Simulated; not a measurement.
# How the valence spectrum of CdI₂ changes with photon energy

CdI₂ (space group P3̄m1, No. 164); a = 4.244 Å and c = 6.859 Å. A PBE calculation by the program (a plane-wave cutoff of 420 eV and 6 × 6 × 4 k-points); the density of states was taken on 12 × 12 × 6 k-points. Each shell's density of states is weighted with its atomic cross section and its angular factor (linearly polarised light, analyser at 0°) and broadened (Gaussian of 0.15 eV, Lorentzian of 0.2 eV growing by 0.05 eV per eV of depth).

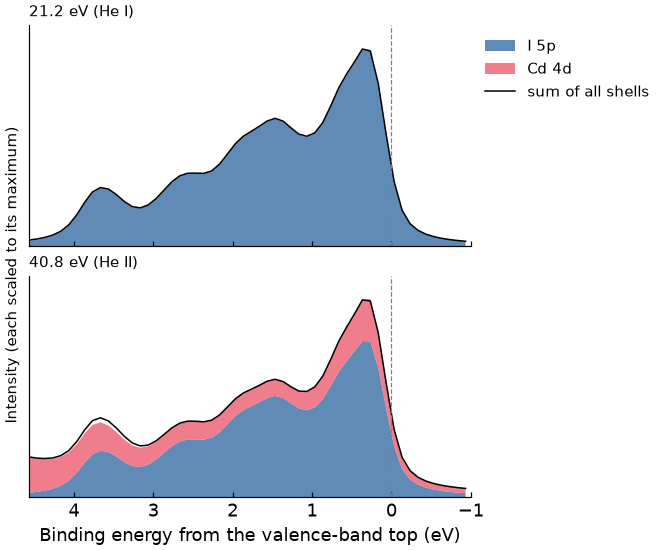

At 21.2 eV the plotted intensity is I 5p alone. At 40.8 eV the plotted intensity is mostly I 5p (73 %) with Cd 4d (26 %). The share of Cd 4d grows the most on going to the higher photon energy. Another strong line lies outside the plot: Cd 4d at 7.4 eV (with 40.8 eV photons). Measured levels of such inner shells lie deeper. Spin–orbit coupling, left out here, splits the Cd 4d line. With the lifetime broadening chosen here, its tail reaches into the plot and counts in the shares. Deeper filled states (mostly I 5s, near 11.7 eV) aren't shown.

The levels are Kohn–Sham ones, so measured peaks can lie elsewhere, and satellites and background are missing. The run has no spin–orbit coupling, which matters for I.

The run (SCF and DOS, PBE, CdI2, 3 atoms, k-mesh 6×6×4, cutoff 420 eV, dense mesh 12×12×6) took 5.4 s on 4 threads of Arm Neoverse V2, shared host.
